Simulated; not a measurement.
# Geometry relaxation of WO2 (part 1 of 3)

System: WO2 (slab, 24 atoms in the cell).
Method: DFT PBE, scalar-relativistic, plane waves, PAW, no spin polarisation.

The structure derives from an entry of the Crystallography Open Database. The input holds or restrains some coordinates. Forces given for the steps count only the free coordinates. It belongs to a series of runs on one base structure; here: clean surface, atoms relaxed.

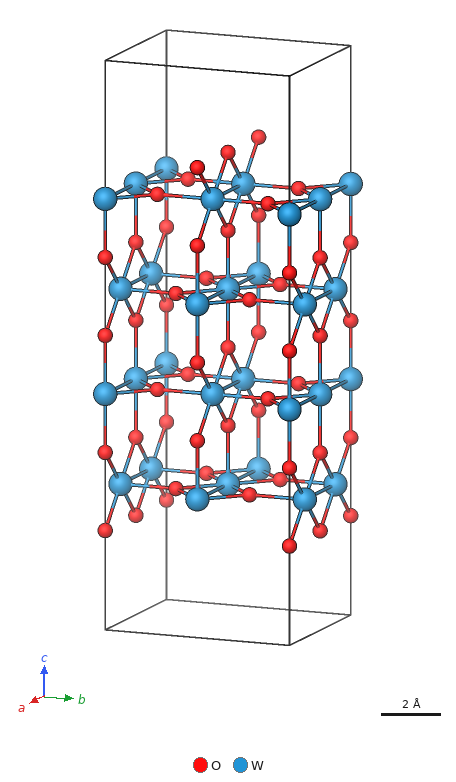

Fig. 1: The structure as given in the input (ball-and-stick view of the 2 × 1 repeat of the cell, with the vacuum cut short, seen slightly off an axis). An atom can appear more than once, as a periodic image.

## The input
```yaml
crystal:
  lattice:
    - [2.77, 0.0, 0.0]
    - [0.0, 6.87307791, 0.0]
    - [0.0, 0.0, 33.0588479485]
  atoms:
    - { symbol: O, position: [0.0, 0.0, 0.3024908798] }
    - { symbol: W, position: [0.0, 0.5, 0.3440717462] }
    - { symbol: W, position: [0.5, 0.0, 0.3440717462] }
    - { symbol: O, position: [0.5, 0.3, 0.3440717462] }
    - { symbol: O, position: [0.5, 0.7, 0.3440717462] }
    - { symbol: O, position: [0.0, 0.0, 0.3856526126] }
    - { symbol: O, position: [0.0, 0.5, 0.4064430458] }
    - { symbol: W, position: [0.0, 0.0, 0.4480239123] }
    - { symbol: W, position: [0.5, 0.5, 0.4480239123] }
    - { symbol: O, position: [0.5, 0.8, 0.4480239123] }
    - { symbol: O, position: [0.5, 0.2, 0.4480239123] }
    - { symbol: O, position: [0.0, 0.5, 0.4896047787] }
    - { symbol: O, position: [0.0, 0.0, 0.5103952213] }
    - { symbol: W, position: [0.0, 0.5, 0.5519760877] }
    - { symbol: W, position: [0.5, 0.0, 0.5519760877] }
    - { symbol: O, position: [0.5, 0.3, 0.5519760877] }
    - { symbol: O, position: [0.5, 0.7, 0.5519760877] }
    - { symbol: O, position: [0.0, 0.0, 0.5935569542] }
    - { symbol: O, position: [0.0, 0.5, 0.6143473874] }
    - { symbol: W, position: [0.0, 0.0, 0.6559282538] }
    - { symbol: W, position: [0.5, 0.5, 0.6559282538] }
    - { symbol: O, position: [0.5, 0.8, 0.6559282538] }
    - { symbol: O, position: [0.5, 0.2, 0.6559282538] }
    - { symbol: O, position: [0.0, 0.5, 0.6975091202] }
basis:
  ecutwfc: 420.0
  fft_grid_basis: typed
kpoints:
  mp_grid: { grid: [9, 4, 1] }
hamiltonian:
  xc: pbe
  pseudopotentials: { kind: paw }
scf:
  occupations: { method: gaussian, width: 0.05 }
output:
  forces: true
  eigenvalues: true
efield:
  axis: 3
  dipole_correction: true
  ramp_width: 0.04
relax:
  adjacent_minimum: "off"
  f_tol: 0.04
  max_steps: 40
  constraints: [{ sites: [0, 1, 2, 3, 4, 5, 6, 7, 8, 9, 10, 11] }]
```

Hardware: 4 threads of Intel Xeon (Sapphire Rapids), 32 GiB of memory available, shared host.

Launched with:
```bash
dft run input.yaml --threads 4 --pin off --max-ram 8847MiB --backend cpu --events-out ev --progress --plain --runs-dir out
```

## Log
```
Engine: dft, x86_64-unknown-linux-gnu
Pseudopotentials: kind: paw
Pseudopotential: O, paw, valence charge 6, recommended cutoff 420 eV (normal), O.paw
Pseudopotential: W, paw, valence charge 14, recommended cutoff 420 eV (normal), W.paw
Functional definition: PBE
  parameter kappa = 0.804
  parameter beta = 0.06672455060314922
  exchange = pbe_x(kappa = kappa, mu = beta*pi^2/3)
  correlation = pbe_c(beta = beta)
Crystal: 24 atoms, lattice volume = 629.388 Å³
Basis set: ecut = 420 eV, 12365 PW (Γ), exchange–correlation on 40×96×450 points (8 copies of the dense FFT grid, shifted against one another)
Bands: 128, of which v1, the nominal top of the filled ones, is band 104 counted from 1 (103 counted from 0)
Symmetry: 4 space group operations
k-points: 15 of 36
Non-local potential: O, projectors of the file, l = 0: 2, l = 1: 2, l = 2: 1
Non-local potential: W, projectors of the file, l = 0: 3, l = 1: 2, l = 2: 2, l = 3: 1
PAW form: soft (Blöchl's): semilocal exchange-correlation on the pseudo side does not see the compensation charge
PAW one-centre angular grid: O, 110 points (default); XC on 64 Gauss nodes
PAW one-centre angular grid: W, 590 points (default); XC on 64 Gauss nodes
Initial density: superposition of atomic densities (neutral atoms: chi_scale 0, normalization atom), corrected by the library's trained network
Initial wavefunctions: pseudopotential atomic-orbital guess
Functional: x = pbe(κ = 0.804, μ = 0.2195149727645171), c = pbe(β = 0.06672455060314922)
SCF iter   1: F=—  HF=-92155.233831 eV  |F-HF|=—  |Δ(HF+E_count)|=         —  Δρ=1.82e-2  dr2=2.80e1  ethr=1.77e-3  p=0.000 e·Å  D=5.31e-14 V/Å  ΔV_dip=-0.00 eV  dr2_dipole=3.09e-7  V_vac-E_F(+/−)=4.96/4.96 eV  ⟨swp⟩=7.9  Hψ=8726  notcnv=0  defer=45
efield: sawtooth ramp at fractional position 0.9800 (placed from the atoms, in the widest stretch of the axis that holds none; the zero of the levels goes with the place), width 0.0400; the density the first Hamiltonian is built on has a dipole p = 0.000 e·Å; the dipole correction subtracts the counter field D = 5.31e-14 V/Å, which shifts the + side's vacuum level by -0.00 eV against the − side's; the planar-averaged density in the ramp window peaks in size at 3.3e-7 e/Å³
preconditioner: auto → LDOS  [metal: Δε(μ)=0.021 eV  Ē_g=11.174 eV  σ=0.050 eV  W_gap=0.23  n_scr=96 (ndim 8)  ℏωp=17.8 eV  f_vac=0.561  D(μ)=6.89/eV (n_scr^D=36)  β→1.0]
SCF iter   2: F=—  HF=-92155.960812 eV  |F-HF|=—  |Δ(HF+E_count)|=   7.27e-1  Δρ=3.05e-2  dr2=5.57e1  ethr=1.77e-3  p=0.000 e·Å  D=2.33e-5 V/Å  ΔV_dip=-0.00 eV  dr2_dipole=2.98e-5  V_vac-E_F(+/−)=4.34/4.34 eV  ⟨swp⟩=2.5  Hψ=2975  notcnv=0  defer=228
SCF iter   3: F=—  HF=-92154.822659 eV  |F-HF|=—  |Δ(HF+E_count)|=    1.14e0  Δρ=1.42e-2  dr2=1.22e1  ethr=1.77e-3  p=0.000 e·Å  D=1.55e-5 V/Å  ΔV_dip=-0.00 eV  dr2_dipole=1.78e-8  V_vac-E_F(+/−)=4.50/4.50 eV  ⟨swp⟩=2.0  Hψ=1939  notcnv=0  defer=225
SCF iter   4: F=—  HF=-92154.536509 eV  |F-HF|=—  |Δ(HF+E_count)|=   2.86e-1  Δρ=3.11e-3  dr2=3.56e-1  ethr=1.77e-3  p=0.000 e·Å  D=1.07e-5 V/Å  ΔV_dip=-0.00 eV  dr2_dipole=3.64e-6  V_vac-E_F(+/−)=4.59/4.59 eV  ⟨swp⟩=2.0  Hψ=2376  notcnv=0  defer=128
SCF iter   5: F=—  HF=-92154.533671 eV  |F-HF|=—  |Δ(HF+E_count)|=   2.84e-3  Δρ=9.45e-4  dr2=9.07e-3  ethr=1.71e-4  p=0.000 e·Å  D=1.56e-5 V/Å  ΔV_dip=-0.00 eV  dr2_dipole=6.03e-7  V_vac-E_F(+/−)=4.56/4.56 eV  ⟨swp⟩=1.9  Hψ=1859  notcnv=0  defer=221
SCF iter   6: F=—  HF=-92154.533599 eV  |F-HF|=—  |Δ(HF+E_count)|=   7.26e-5  Δρ=3.37e-4  dr2=7.86e-4  ethr=4.36e-6  p=0.000 e·Å  D=8.83e-6 V/Å  ΔV_dip=-0.00 eV  dr2_dipole=1.06e-7  V_vac-E_F(+/−)=4.55/4.55 eV  ⟨swp⟩=2.4  Hψ=2644  notcnv=0  defer=221
SCF iter   7: F=—  HF=-92154.533837 eV  |F-HF|=—  |Δ(HF+E_count)|=   2.38e-4  Δρ=1.46e-4  dr2=4.93e-4  ethr=3.78e-7  p=0.000 e·Å  D=5.06e-6 V/Å  ΔV_dip=-0.00 eV  dr2_dipole=1.45e-8  V_vac-E_F(+/−)=4.55/4.55 eV  ⟨swp⟩=2.0  Hψ=2777  notcnv=0  defer=221
SCF iter   8: F=-92154.533880 eV  HF=-92154.533880 eV  |F-HF|=5.38e-7  |Δ(HF+E_count)|=   4.36e-5  Δρ=6.05e-5  dr2=3.78e-5  ethr=1.92e-8  p=0.000 e·Å  D=2.62e-6 V/Å  ΔV_dip=-0.00 eV  dr2_dipole=1.19e-8  V_vac-E_F(+/−)=4.55/4.55 eV  ⟨swp⟩=16.4  Hψ=10742  notcnv=0
SCF 1 converged in 8 iterations: F = -92154.533880 eV  dr2 = 3.78e-5
  greatest PAW one-centre occupation: 1.000 electrons in one spin orbital (limit 2), on the W atom at site 20 (counted from 0), in its partial waves of l = 0
relax step   1: F+E_penalty+E_count = -92154.53387987 eV  Δ(F+E_penalty+E_count) = +0.000e0 eV  max|allowed force component| = 3.761e0 eV/Å  Δτ_max = 0.0000 Å  (8 SCF iters, dr2 threshold 4.00e-5 eV, accepted)
Initial density: handed on by an earlier stage of this run
Initial wavefunctions: those handed on with the density
iter 1 solved again at ethr=1.76e-3 eV; its pass at ethr=3.10e-3 eV (dr2=3.67e0 eV) is discarded
SCF iter   1: F=—  HF=-92156.223742 eV  |F-HF|=—  |Δ(HF+E_count)|=         —  Δρ=1.12e-2  dr2=3.66e0  ethr=1.76e-3  p=0.000 e·Å  D=2.73e-6 V/Å  ΔV_dip=-0.00 eV  dr2_dipole=1.35e0  V_vac-E_F(+/−)=4.63/4.63 eV  ⟨swp⟩=1.0  Hψ=6841  notcnv=0  defer=105
efield: sawtooth ramp at fractional position 0.9800 (handed on by an earlier solve), width 0.0400; the density the first Hamiltonian is built on has a dipole p = 0.000 e·Å; the dipole correction subtracts the counter field D = 2.73e-6 V/Å, which shifts the + side's vacuum level by -0.00 eV against the − side's; the planar-averaged density in the ramp window peaks in size at 1.9e-6 e/Å³
preconditioner: auto → LDOS  [metal: Δε(μ)=0.032 eV  Ē_g=11.078 eV  σ=0.050 eV  W_gap=0.34  n_scr=96 (ndim 8)  ℏωp=17.8 eV  f_vac=0.560  D(μ)=14.02/eV (n_scr^D=76)  β→1.0]
SCF iter   2: F=—  HF=-92156.066036 eV  |F-HF|=—  |Δ(HF+E_count)|=   1.58e-1  Δρ=5.36e-3  dr2=1.97e-1  ethr=1.76e-3  p=-0.011 e·Å  D=-3.11e-3 V/Å  ΔV_dip=0.10 eV  dr2_dipole=3.15e-2  V_vac-E_F(+/−)=4.68/4.58 eV  ⟨swp⟩=2.1  Hψ=2632  notcnv=0  defer=105
SCF iter   3: F=—  HF=-92156.034784 eV  |F-HF|=—  |Δ(HF+E_count)|=   3.13e-2  Δρ=2.48e-3  dr2=5.61e-2  ethr=9.48e-5  p=-0.003 e·Å  D=-9.33e-4 V/Å  ΔV_dip=0.03 eV  dr2_dipole=9.96e-3  V_vac-E_F(+/−)=4.61/4.58 eV  ⟨swp⟩=3.0  Hψ=3466  notcnv=0  defer=196
SCF iter   4: F=—  HF=-92156.024118 eV  |F-HF|=—  |Δ(HF+E_count)|=   1.07e-2  Δρ=6.87e-4  dr2=7.38e-3  ethr=2.70e-5  p=-0.004 e·Å  D=-1.22e-3 V/Å  ΔV_dip=0.04 eV  dr2_dipole=7.52e-4  V_vac-E_F(+/−)=4.61/4.57 eV  ⟨swp⟩=2.5  Hψ=3368  notcnv=0  defer=221
SCF iter   5: F=—  HF=-92156.023958 eV  |F-HF|=—  |Δ(HF+E_count)|=   1.60e-4  Δρ=2.78e-4  dr2=1.62e-3  ethr=3.55e-6  p=-0.003 e·Å  D=-1.00e-3 V/Å  ΔV_dip=0.03 eV  dr2_dipole=2.48e-4  V_vac-E_F(+/−)=4.61/4.58 eV  ⟨swp⟩=2.0  Hψ=2729  notcnv=0  defer=221
SCF iter   6: F=—  HF=-92156.024027 eV  |F-HF|=—  |Δ(HF+E_count)|=   6.90e-5  Δρ=8.87e-5  dr2=1.83e-4  ethr=7.80e-7  p=-0.003 e·Å  D=-9.61e-4 V/Å  ΔV_dip=0.03 eV  dr2_dipole=4.81e-8  V_vac-E_F(+/−)=4.61/4.58 eV  ⟨swp⟩=1.9  Hψ=2393  notcnv=0  defer=221
SCF iter   7: F=-92156.024058 eV  HF=-92156.024056 eV  |F-HF|=2.09e-6  |Δ(HF+E_count)|=   2.88e-5  Δρ=3.59e-5  dr2=1.60e-5  ethr=4.81e-8  p=-0.003 e·Å  D=-9.18e-4 V/Å  ΔV_dip=0.03 eV  dr2_dipole=4.52e-8  V_vac-E_F(+/−)=4.61/4.58 eV  ⟨swp⟩=17.3  Hψ=10402  notcnv=0
SCF 2 converged in 7 iterations: F = -92156.024058 eV  dr2 = 1.60e-5
relax step   2: F+E_penalty+E_count = -92156.02405811 eV  Δ(F+E_penalty+E_count) = -1.490e0 eV  max|allowed force component| = 1.947e0 eV/Å  Δτ_max = 0.1335 Å  (7 SCF iters, dr2 threshold 1.00e-4 eV, accepted)
iter 1 solved again at ethr=2.80e-4 eV; its pass at ethr=3.10e-3 eV (dr2=5.82e-1 eV) is discarded
SCF iter   1: F=—  HF=-92156.421316 eV  |F-HF|=—  |Δ(HF+E_count)|=         —  Δρ=7.02e-3  dr2=5.93e-1  ethr=2.80e-4  p=-0.003 e·Å  D=-9.18e-4 V/Å  ΔV_dip=0.03 eV  dr2_dipole=1.60e-2  V_vac-E_F(+/−)=4.61/4.58 eV  ⟨swp⟩=1.6  Hψ=6043  notcnv=0  defer=221
efield: sawtooth ramp at fractional position 0.9800 (handed on by an earlier solve), width 0.0400; the density the first Hamiltonian is built on has a dipole p = -0.003 e·Å; the dipole correction subtracts the counter field D = -9.18e-4 V/Å, which shifts the + side's vacuum level by +0.03 eV against the − side's; the planar-averaged density in the ramp window peaks in size at 3.1e-6 e/Å³
preconditioner: auto → LDOS  [metal: Δε(μ)=0.035 eV  Ē_g=11.074 eV  σ=0.050 eV  W_gap=0.35  n_scr=96 (ndim 8)  ℏωp=17.8 eV  f_vac=0.561  D(μ)=10.38/eV (n_scr^D=48)  β→1.0]
SCF iter   2: F=—  HF=-92156.362874 eV  |F-HF|=—  |Δ(HF+E_count)|=   5.84e-2  Δρ=3.62e-3  dr2=2.49e-1  ethr=2.80e-4  p=-0.020 e·Å  D=-5.81e-3 V/Å  ΔV_dip=0.19 eV  dr2_dipole=3.97e-2  V_vac-E_F(+/−)=4.75/4.56 eV  ⟨swp⟩=3.3  Hψ=3231  notcnv=0  defer=221
SCF iter   3: F=—  HF=-92156.341516 eV  |F-HF|=—  |Δ(HF+E_count)|=   2.14e-2  Δρ=1.02e-3  dr2=1.56e-2  ethr=1.20e-4  p=-0.017 e·Å  D=-4.86e-3 V/Å  ΔV_dip=0.16 eV  dr2_dipole=1.43e-3  V_vac-E_F(+/−)=4.74/4.58 eV  ⟨swp⟩=2.5  Hψ=3150  notcnv=0  defer=220
SCF iter   4: F=—  HF=-92156.339280 eV  |F-HF|=—  |Δ(HF+E_count)|=   2.24e-3  Δρ=4.01e-4  dr2=1.26e-3  ethr=7.52e-6  p=-0.017 e·Å  D=-4.98e-3 V/Å  ΔV_dip=0.16 eV  dr2_dipole=6.18e-5  V_vac-E_F(+/−)=4.74/4.58 eV  ⟨swp⟩=2.2  Hψ=2957  notcnv=0  defer=219
SCF iter   5: F=—  HF=-92156.339256 eV  |F-HF|=—  |Δ(HF+E_count)|=   2.40e-5  Δρ=1.50e-4  dr2=2.36e-4  ethr=6.06e-7  p=-0.018 e·Å  D=-5.13e-3 V/Å  ΔV_dip=0.17 eV  dr2_dipole=7.41e-6  V_vac-E_F(+/−)=4.75/4.58 eV  ⟨swp⟩=2.3  Hψ=2880  notcnv=0  defer=219
SCF iter   6: F=-92156.339301 eV  HF=-92156.339297 eV  |F-HF|=4.64e-6  |Δ(HF+E_count)|=   4.06e-5  Δρ=5.36e-5  dr2=3.49e-5  ethr=4.81e-8  p=-0.018 e·Å  D=-5.20e-3 V/Å  ΔV_dip=0.17 eV  dr2_dipole=4.81e-7  V_vac-E_F(+/−)=4.75/4.58 eV  ⟨swp⟩=16.5  Hψ=10801  notcnv=0
SCF 3 converged in 6 iterations: F = -92156.339301 eV  dr2 = 3.49e-5
relax step   3: F+E_penalty+E_count = -92156.33930144 eV  Δ(F+E_penalty+E_count) = -3.152e-1 eV  max|allowed force component| = 5.848e-1 eV/Å  Δτ_max = 0.0782 Å  (6 SCF iters, dr2 threshold 1.00e-4 eV, accepted)
SCF iter   1: F=—  HF=-92156.398192 eV  |F-HF|=—  |Δ(HF+E_count)|=         —  Δρ=5.24e-3  dr2=3.52e-1  ethr=3.01e-3  p=-0.018 e·Å  D=-5.20e-3 V/Å  ΔV_dip=0.17 eV  dr2_dipole=9.06e-2  V_vac-E_F(+/−)=4.73/4.56 eV  ⟨swp⟩=3.6  Hψ=3780  notcnv=0  defer=217
efield: sawtooth ramp at fractional position 0.9800 (handed on by an earlier solve), width 0.0400; the density the first Hamiltonian is built on has a dipole p = -0.018 e·Å; the dipole correction subtracts the counter field D = -5.20e-3 V/Å, which shifts the + side's vacuum level by +0.17 eV against the − side's; the planar-averaged density in the ramp window peaks in size at 3.7e-6 e/Å³
preconditioner: auto → LDOS  [metal: Δε(μ)=0.028 eV  Ē_g=11.040 eV  σ=0.050 eV  W_gap=0.30  n_scr=96 (ndim 8)  ℏωp=17.8 eV  f_vac=0.559  D(μ)=10.43/eV (n_scr^D=48)  β→1.0]
SCF iter   2: F=—  HF=-92156.382035 eV  |F-HF|=—  |Δ(HF+E_count)|=   1.62e-2  Δρ=1.82e-3  dr2=3.67e-2  ethr=1.69e-4  p=-0.030 e·Å  D=-8.51e-3 V/Å  ΔV_dip=0.28 eV  dr2_dipole=4.19e-3  V_vac-E_F(+/−)=4.87/4.59 eV  ⟨swp⟩=2.4  Hψ=3440  notcnv=0  defer=229
SCF iter   3: F=—  HF=-92156.376514 eV  |F-HF|=—  |Δ(HF+E_count)|=   5.52e-3  Δρ=5.94e-4  dr2=4.03e-3  ethr=1.76e-5  p=-0.023 e·Å  D=-6.47e-3 V/Å  ΔV_dip=0.21 eV  dr2_dipole=1.13e-4  V_vac-E_F(+/−)=4.80/4.58 eV  ⟨swp⟩=2.3  Hψ=3301  notcnv=0  defer=229
SCF iter   4: F=—  HF=-92156.374784 eV  |F-HF|=—  |Δ(HF+E_count)|=   1.73e-3  Δρ=1.98e-4  dr2=5.12e-4  ethr=1.94e-6  p=-0.023 e·Å  D=-6.58e-3 V/Å  ΔV_dip=0.22 eV  dr2_dipole=3.27e-5  V_vac-E_F(+/−)=4.80/4.59 eV  ⟨swp⟩=2.8  Hψ=3301  notcnv=0  defer=228
SCF iter   5: F=—  HF=-92156.374800 eV  |F-HF|=—  |Δ(HF+E_count)|=   1.67e-5  Δρ=8.77e-5  dr2=8.37e-5  ethr=2.46e-7  p=-0.023 e·Å  D=-6.62e-3 V/Å  ΔV_dip=0.22 eV  dr2_dipole=3.53e-6  V_vac-E_F(+/−)=4.81/4.59 eV  ⟨swp⟩=2.0  Hψ=2814  notcnv=0  defer=228
SCF iter   6: F=-92156.374813 eV  HF=-92156.374814 eV  |F-HF|=1.30e-6  |Δ(HF+E_count)|=   1.39e-5  Δρ=2.87e-5  dr2=1.07e-5  ethr=1.48e-8  p=-0.023 e·Å  D=-6.63e-3 V/Å  ΔV_dip=0.22 eV  dr2_dipole=3.13e-7  V_vac-E_F(+/−)=4.81/4.59 eV  ⟨swp⟩=17.8  Hψ=10526  notcnv=0
SCF 4 converged in 6 iterations: F = -92156.374813 eV  dr2 = 1.07e-5
relax step   4: F+E_penalty+E_count = -92156.37481297 eV  Δ(F+E_penalty+E_count) = -3.551e-2 eV  max|allowed force component| = 3.491e-1 eV/Å  Δτ_max = 0.0936 Å  (6 SCF iters, dr2 threshold 3.08e-5 eV, accepted)
```

Run time: the PBE relaxation behind this (24 atoms in its input) took 2.9 min (wall time) on 4 threads of Intel Xeon Platinum 8488C (Sapphire Rapids). The machine was shared, and the program was a development build.
